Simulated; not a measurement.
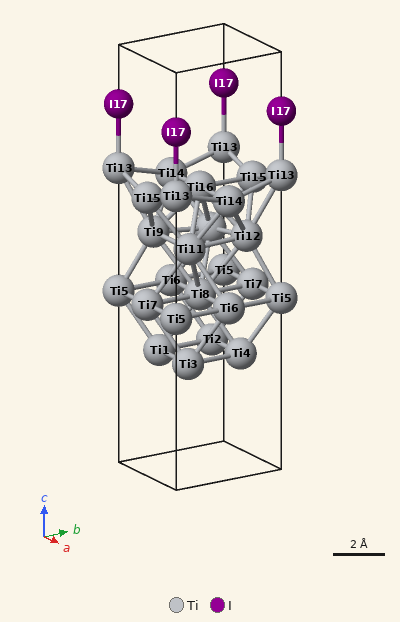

Fig. 1: The structure as given in the input (ball-and-stick view of the cell of the calculation, with the vacuum cut short, seen slightly off an axis; atoms are numbered from 1 in the order of the input). An atom can appear more than once, as a periodic image.

Run report: Ti16I, single-point calculation (part 1 of 2)

System: Ti16I (slab, 17 atoms in the cell).
Method: DFT PBE, scalar-relativistic, plane waves, PAW, spin-polarised.

The structure derives from an entry of the Crystallography Open Database. It belongs to a series of runs on one base structure; here: I at a top Ti site, density for the difference. Figures and captions count atoms from 1; the log counts them from 0 in places.

Output
```
Warning: checkpoint.read: spin seed differs: saved 55aa4022bad8…, current 9606003d70dc…; the loaded state replaces the seed-built initial guess (but the starting_ns of a DFT+U solve that opens without the state's occupation matrices), so the run may converge into the producing seed's basin, or, where the symmetry group that follows from this deck's starting moments and starting_ns does not hold the saved magnetisation, lose that magnetisation at its first build. Where atoms have moved since the state was saved, this difference can also decide whether moments are moved with them. A self-consistent run of this deck without the state starts from its starting moments and, under a DFT+U term, its starting_ns
Engine: dft, x86_64-unknown-linux-gnu
Pseudopotentials: kind: paw
Pseudopotential: Ti, paw, valence charge 12, recommended cutoff 420 eV (normal), Ti.paw
Pseudopotential: I, paw, valence charge 17, recommended cutoff 420 eV (normal), I.paw
Functional definition: PBE
  parameter kappa = 0.804
  parameter beta = 0.06672455060314922
  exchange = pbe_x(kappa = kappa, mu = beta*pi^2/3)
  correlation = pbe_c(beta = beta)
Crystal: 17 atoms, lattice volume = 821.442 Å³
Basis set: ecut = 420 eV, 16071 PW (Γ), exchange–correlation on 80×80×384 points (8 copies of the dense FFT grid, shifted against one another)
Bands: 129, of which v1, the nominal top of the filled ones, is band 105 counted from 1 (104 counted from 0)
Symmetry: 4 space group operations
k-points: 9 of 25
Non-local potential: Ti, projectors of the file, l = 0: 3, l = 1: 2, l = 2: 3, l = 3: 1
Non-local potential: I, projectors of the file, l = 0: 2, l = 1: 2, l = 2: 2, l = 3: 2
PAW form: soft (Blöchl's): semilocal exchange-correlation on the pseudo side does not see the compensation charge
PAW one-centre angular grid: Ti, 590 points (default); XC on 64 Gauss nodes
PAW one-centre angular grid: I, 590 points (default); XC on 64 Gauss nodes
Initial density: read from a saved state, or passed on in memory by an earlier SCF of this step, an earlier step, the calling program or the single point that the run made first
Stability of the state it starts from, as read at its close in the collinear treatment: not read negative (Ritz values of 1 − χ₀K, real part plus size of imaginary part, from 0.16 to 0.17, by its mixing steps under the symmetry group of the SCF that read it); its run was given moments
Starting moments: Σ|m| = 5.17 μB on 10 of 17 sites; this step starts from the density that it was given
Initial wavefunctions: pseudopotential atomic-orbital guess
Functional: x = pbe(κ = 0.804, μ = 0.2195149727645171), c = pbe(β = 0.06672455060314922)
iter 1 solved again at ethr=1.03e-6 eV; its pass at ethr=3.10e-3 eV (dr2=2.16e-3 eV) is discarded
SCF iter   1: F=—  HF=-47501.393718 eV  |F-HF|=—  |Δ(HF+E_count)|=         —  Δρ=1.96e-6 (↑1.69e-6 ↓1.96e-6)  dr2=1.04e-7  dr2_m=3.30e-9  M=-2.754 μB ∫|m|=7.490 μB  β_m=1.20  ethr=1.03e-6  p=-0.095 e·Å  D=-2.10e-2 V/Å  ΔV_dip=0.57 eV  dr2_dipole=1.20e-8  V_vac-E_F(+/−)=4.72/4.16 eV  ⟨swp⟩=4.8  Hψ=17450  notcnv=0
efield: sawtooth ramp at fractional position 0.9800 (handed on by an earlier solve), width 0.0400; the density the first Hamiltonian is built on has a dipole p = -0.095 e·Å; the dipole correction subtracts the counter field D = -2.10e-2 V/Å, which shifts the + side's vacuum level by +0.57 eV against the − side's; the planar-averaged density in the ramp window peaks in size at 1.7e-6 e/Å³
eigensolver tolerance schedule: the retry pair's looser diagonalisation over-reported the residual by 20722.59 of it (diagonalisation noise at an unbounded share of the residual, at the tolerance the schedule requests for it); recorded, not acted on — ethr = c·dr2/N_el stays at c = 1.0e-1
preconditioner: auto → LDOS  [metal: Δε(μ)=0.001 eV  Ē_g=2.712 eV  σ=0.100 eV  W_gap=0.01  n_scr=126 (ndim 8)  ℏωp=10.9 eV  f_vac=0.547  D(μ)=27.34/eV (n_scr^D=220)]
spin=Collinear: LDOS preconditioning applied to the charge; magnetization (m = ρ↑ − ρ↓) channel mixes plain (no charge-response kernel on spin).
SCF iter   2: F=—  HF=-47501.394091 eV  |F-HF|=—  |Δ(HF+E_count)|=   3.73e-4  Δρ=1.07e-6 (↑1.03e-6 ↓1.07e-6)  dr2=2.03e-8  dr2_m=3.76e-9  M=-2.754 μB ∫|m|=7.490 μB  β_m=0.26  ethr=4.78e-11  p=-0.095 e·Å  D=-2.10e-2 V/Å  ΔV_dip=0.57 eV  dr2_dipole=2.53e-9  V_vac-E_F(+/−)=4.72/4.16 eV  ⟨swp⟩=12.2  Hψ=12918  notcnv=0
density mixer auto → msr1: a metal under ldos (density of states about μ 3.40 of a free-electron gas's, 126 screened modes)
SCF iter   3: F=-47501.394091 eV  HF=-47501.394091 eV  |F-HF|=3.64e-9  |Δ(HF+E_count)|=  2.40e-10  Δρ=8.02e-7 (↑8.02e-7 ↓7.86e-7)  dr2=8.18e-9  dr2_m=2.82e-9  M=-2.754 μB ∫|m|=7.490 μB  ethr=9.70e-12  p=-0.095 e·Å  D=-2.10e-2 V/Å  ΔV_dip=0.57 eV  dr2_dipole=1.16e-9  V_vac-E_F(+/−)=4.72/4.16 eV  ⟨swp⟩=1.6  Hψ=5312  notcnv=0
SCF 1 converged in 3 iterations: F = -47501.394091 eV  dr2 = 8.18e-9
  greatest PAW one-centre occupation: 0.999 electrons in one spin orbital (limit 2), on the Ti atom at site 7 (counted from 0), in its partial waves of l = 0
SCF converged after 3 iterations
Magnetization: -2.7541 μB (103.1230 up, 105.8770 down)
Absolute magnetization: 7.5310 μB (∫|ρ↑−ρ↓|, with the PAW one-centre terms)
Spin contamination: 2.2209 ħ² per cell (⟨S²⟩ above its minimum at these occupations)
Per-site moments (μB) at R_I (Å): [(-0.7731196026995504, 1.1724468434158999), (-0.8223339232263114, 1.1724468434158997), (-0.8223339232263112, 1.1724468434158999), (-0.7731196026995502, 1.1724468434158997), (0.2942602155975619, 1.1637292206794367), (0.13591025807204551, 1.1570788397335652), (0.13591025807204568, 1.1570788397335652), (0.025974247948139847, 1.1724468434158999), (-0.056033834323554084, 1.1018597056982402), (0.037488665623476, 1.0971498240430289), (0.03748866562347611, 1.097149824043029), (-0.056033834323553994, 1.1018597056982404), (0.5541020865335636, 1.0682241517760211), (0.20364971497717935, 1.097149824043029), (0.20364971497717907, 1.0971498240430289), (-0.02100968079022462, 1.1018597056982402), (-0.0149714345605101, 1.0682241517760211)]
Free energy (F): -47501.394091 eV
Harris-Foulkes:  -47501.394091 eV  (|F-HF|=3.64e-9)
Internal energy: -47501.257402 eV  (E = F + TS)
E sigma→0 (E₀):  -47501.325746 eV
Entropy (-TS):   -0.136689 eV (-8.041 meV/atom)
Fermi energy:    2.187535 eV
Dipole field:    D = -0.020964 V/Å  (p = -0.095166 e·Å, saw-weighted, corrected)
Work function:   Φ+ = 4.7223 eV   Φ− = 4.1570 eV
Levels:          The Fermi level and band energies are counted from a zero that moves with the ramp; work functions are not
--- Per-component energies (eV) ---
  E_band       = -5087.821236
  E_kinetic    = 4537.860855
  E_local      = -236621.288580  (includes V_loc(G=0)·N_el)
  E_nonlocal   = 50.700361
  E_hartree    = 116087.082891
  E_xc         = -1677.662394
  E_vxc        = -2066.136336  (∫ρ·V_xc dr)
  E_paw        = -21582.710035  (= ΣΔE_a)
  E_vpaw       = -3158.706793  (= ΣTr[D̂ρ^β])
  E_aug_tail   = 0.001986  (compensation charges beyond the density's cutoff)
  E_efield     = 0.000998  (sawtooth field / dipole correction)
  E_vefield    = -4.416246  (∫n·V_field dr)
  E_ewald      = 91704.756516
  E_smearing   = -0.136689  (= −TS)
  E_closure    = -0.000000  (closes the sum)
  Σ components = -47501.394091   (vs F -47501.394091, Δ=0.00e0)
--- Forces (eV/Å), atoms counted from 1 ---
  atom   1  Ti     0.02583976     0.03654294     0.54781680
  atom   2  Ti    -0.01043727     0.00738027     0.50651697
  atom   3  Ti     0.01043727    -0.00738027     0.50651697
  atom   4  Ti    -0.02583976    -0.03654294     0.54781680
  atom   5  Ti    -0.00000000     0.00000000    -0.60080487
  atom   6  Ti    -0.00000000     0.00000000    -0.71831505
  atom   7  Ti    -0.00000000     0.00000000    -0.71831505
  atom   8  Ti    -0.00000000     0.00000000    -0.13466896
  atom   9  Ti    -0.00912641    -0.01290669     0.02768732
  atom  10  Ti    -0.01189040     0.00840779     0.01810643
  atom  11  Ti     0.01189040    -0.00840779     0.01810643
  atom  12  Ti     0.00912641     0.01290669     0.02768732
  atom  13  Ti    -0.00000000    -0.00000000    -0.01872106
  atom  14  Ti    -0.00000000    -0.00000000    -0.00507768
  atom  15  Ti     0.00000000     0.00000000    -0.00507768
  atom  16  Ti     0.00000000     0.00000000     0.00148368
  atom  17  I     -0.00000000    -0.00000000    -0.00076290
  max |Σ_I F_I| component: 4.56e-6 eV/Å
--- Band table (eV; the first three rows and the last of 18) ---
  k-point 0 ↑: bands = ["-54.8242", "-54.6355", "-54.6128", "-54.4684", "-54.4349", "-54.3878", "-54.3256", "-54.3100", "-54.3044", "-54.2715", "-54.1678", "-54.1555", "-54.1472", "-54.1081", "-54.0831", "-54.0496", "-42.9683", "-42.9562", "-42.9449", "-42.9446", "-42.9426", "-31.2316", "-31.2310", "-31.1339", "-31.1055", "-31.0966", "-31.0938", "-30.9983", "-30.9777", "-30.9427", "-30.9368", "-30.9091", "-30.8496", "-30.8349", "-30.8143", "-30.7526", "-30.7426", "-30.7057", "-30.7043", "-30.6987", "-30.6572", "-30.6405", "-30.6213", "-30.5941", "-30.5662", "-30.5285", "-30.5222", "-30.4931", "-30.4904", "-30.4785", "-30.4690", "-30.4580", "-30.4275", "-30.4049", "-30.4020", "-30.3909", "-30.3787", "-30.3746", "-30.3661", "-30.3272", "-30.2979", "-30.2860", "-30.2719", "-30.2587", "-30.2561", "-30.1760", "-30.1350", "-30.1350", "-30.0704", "-10.4770", "-3.3911", "-2.4078", "-1.3429", "-0.8301", "-0.3970", "-0.3797", "-0.3218", "-0.0900", "-0.0556", "-0.0434", "-0.0025", "0.0276", "0.1502", "0.3164", "0.3787", "0.4361", "0.5333", "0.7177", "0.7455", "0.7536", "0.8937", "1.4943", "1.6459", "1.6691", "1.6947", "1.7688", "1.7706", "1.8682", "1.8855", "1.9289", "2.0471", "2.1597", "2.1693", "2.2084", "2.3378", "2.4982", "2.5000", "2.5229", "2.7727", "2.8601", "2.8695", "2.9518", "3.0535", "3.0711", "3.0805", "3.1280", "3.3812", "3.4212", "3.4357", "3.5277", "3.6233", "3.8138", "3.8314", "3.9186", "4.0362", "4.1171", "4.1524", "4.1983", "4.2307"]
  k-point 1 ↑: bands = ["-54.8233", "-54.6331", "-54.6144", "-54.4696", "-54.4294", "-54.3896", "-54.3269", "-54.3132", "-54.3027", "-54.2720", "-54.1671", "-54.1519", "-54.1474", "-54.1097", "-54.0828", "-54.0537", "-42.9683", "-42.9562", "-42.9449", "-42.9446", "-42.9426", "-31.2246", "-31.2076", "-31.1276", "-31.0930", "-31.0880", "-31.0796", "-30.9904", "-30.9706", "-30.9230", "-30.9149", "-30.8824", "-30.8597", "-30.8411", "-30.8028", "-30.7613", "-30.7403", "-30.7139", "-30.6977", "-30.6825", "-30.6667", "-30.6563", "-30.6091", "-30.5738", "-30.5689", "-30.5388", "-30.5355", "-30.5091", "-30.4978", "-30.4932", "-30.4728", "-30.4431", "-30.4230", "-30.4040", "-30.3982", "-30.3906", "-30.3881", "-30.3796", "-30.3581", "-30.3278", "-30.3142", "-30.2957", "-30.2886", "-30.2667", "-30.2588", "-30.1980", "-30.1704", "-30.1334", "-30.0912", "-10.4737", "-3.1479", "-2.1911", "-1.2395", "-0.7500", "-0.5038", "-0.4255", "-0.3407", "-0.1891", "-0.1266", "0.0023", "0.0658", "0.1410", "0.2696", "0.3396", "0.4772", "0.5731", "0.6549", "0.8159", "0.8875", "0.9418", "0.9748", "1.4241", "1.5962", "1.6187", "1.6532", "1.6969", "1.8215", "1.8615", "1.9613", "1.9783", "2.0667", "2.1137", "2.1729", "2.2394", "2.3588", "2.4121", "2.4431", "2.4617", "2.5922", "2.6868", "2.7690", "2.7891", "2.8560", "2.9243", "2.9837", "3.0517", "3.0918", "3.1818", "3.3019", "3.3502", "3.4714", "3.5864", "3.6706", "3.8497", "3.8877", "4.0337", "4.0610", "4.1694", "4.2258"]
```

Cost: the run behind this (17 atoms in its input, 3 SCF iterations) took 79 s (wall time) on 4 threads of Intel Xeon Platinum 8488C (Sapphire Rapids), with a peak memory of 3 GiB. Command: `dft run input.yaml --threads 4 --pin off --max-ram 8847MiB --backend cpu --events-out ev --progress --plain --runs-dir out`. The host was shared, so the time is rough. The program was a development build.
